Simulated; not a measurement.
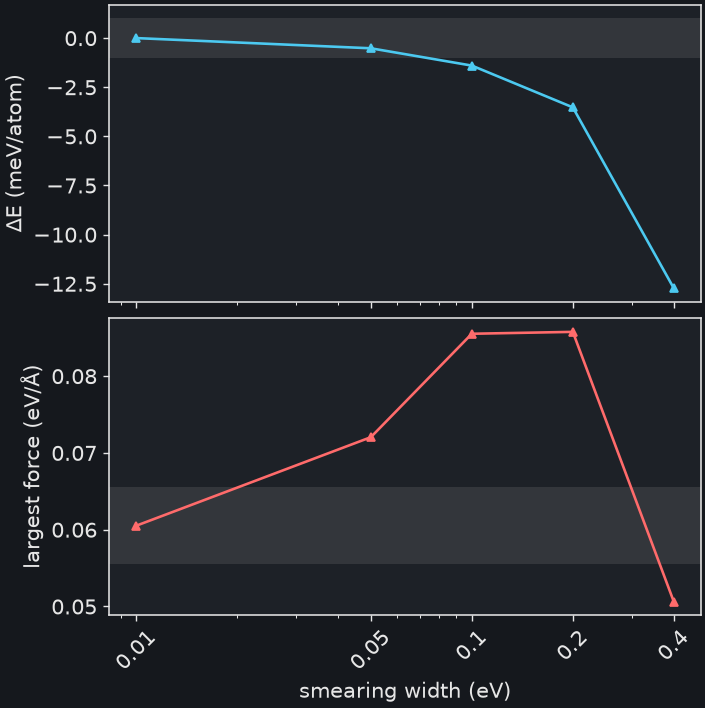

Convergence test: the smearing width is varied and all else is held.
The run: Ti2AlC (P6_3/mmc, 8 atoms in the cell), by DFT PBE, scalar-relativistic, plane waves, PAW; cutoff 420 eV, 6×6×2 k-mesh, Gaussian smearing.
ΔE is the free energy less its value at the smallest setting, 0.01 eV.
Dashed lines or grey bands mark the tolerance: 1 meV/atom and 0.005 eV/Å.

**What is enough for the free energy to 1 meV/atom?**

The free energy is within 1 meV/atom of the smallest setting's value from 0.05 eV down. It is off by −13 meV/atom at 0.4 eV, −3.5 meV/atom at 0.2 eV and −1.4 meV/atom at 0.1 eV. The free energy falls with the width because it holds the −TS term of the fractional occupations.

**And the largest force, to 0.005 eV/Å?**

The largest force at the last setting but one, 0.05 eV, is still more than 0.005 eV/Å from the smallest setting's value, so the scan doesn't show it converged. It is 0.051 eV/Å at 0.4 eV, 0.086 eV/Å at 0.2 eV, 0.086 eV/Å at 0.1 eV, 0.072 eV/Å at 0.05 eV and 0.061 eV/Å at 0.01 eV.

Timing: 5 timed runs behind this (PBE single point; inputs of 8 atoms) took 5.4 to 6.2 s of wall time each (median 5.7 s), on 2 threads of Intel Xeon at 2.5 GHz (Skylake/Cascade Lake). The hosts were shared, so the times are rough. The program was a development build.
